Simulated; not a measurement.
# MoTe₂: from ε₂ to the dielectric constant ε∞

MoTe₂ in the hexagonal space group P6₃/mmc, a = 3.518 Å and c = 13.974 Å. The response was computed with r²SCAN, for independent particles, on a mesh of 9 × 9 × 2 k-points, with Gaussian lines of 0.17 eV full width. The field points across the optic axis.

All transitions between bands add to the electrons' share of the dielectric constant, ε∞, each weighted by the inverse of its energy.

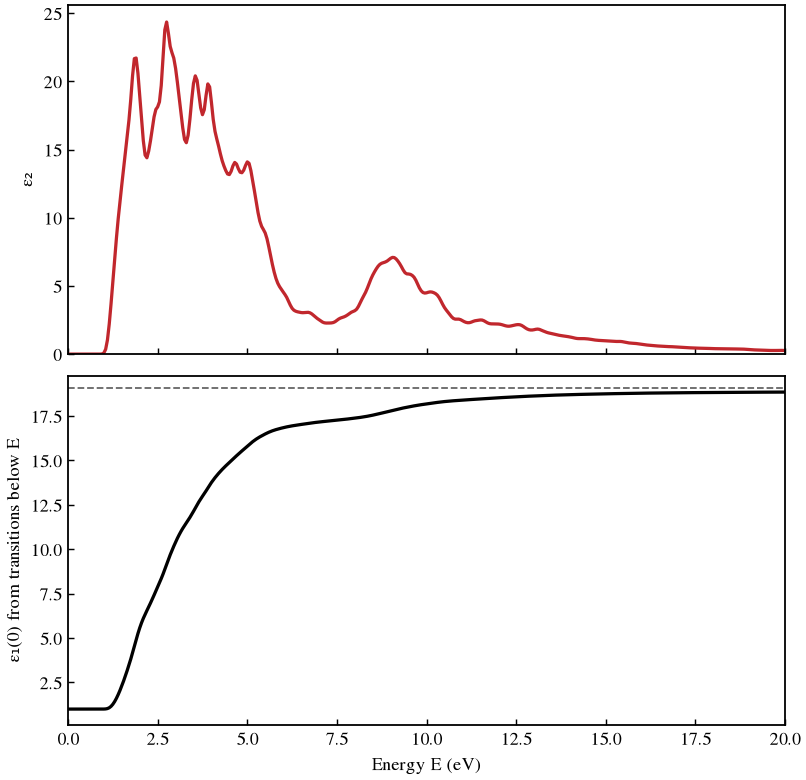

The lower curve adds up the transitions by ε₁(0) = 1 + (2/π) ∫ ε₂(E)/E dE, from zero to the energy on the axis. The dashed line marks where the run's own curve of ε₁ starts, 19.06. Half of what exceeds 1 is reached at 2.9 eV; transitions above 8 eV add 1.68. The integral ends at 18.85, so a small part comes from transitions beyond the plot. Weighted with E instead of 1/E, the same integral counts electrons: up to 20 eV it comes to 19.2 electrons for each MoTe₂.

Local fields, left out here, as a rule lower ε∞. r²SCAN as a rule gives too small a gap, while the missing spin–orbit coupling, sizeable for Te, as a rule widens it.

The run (SCF and optical response, r2SCAN, Te2Mo, 6 atoms, k-mesh 7×7×2, cutoff 500 eV, dense mesh 9×9×2) took 1.7 min on 4 threads of Intel Xeon 6975P-C (Granite Rapids), shared host.
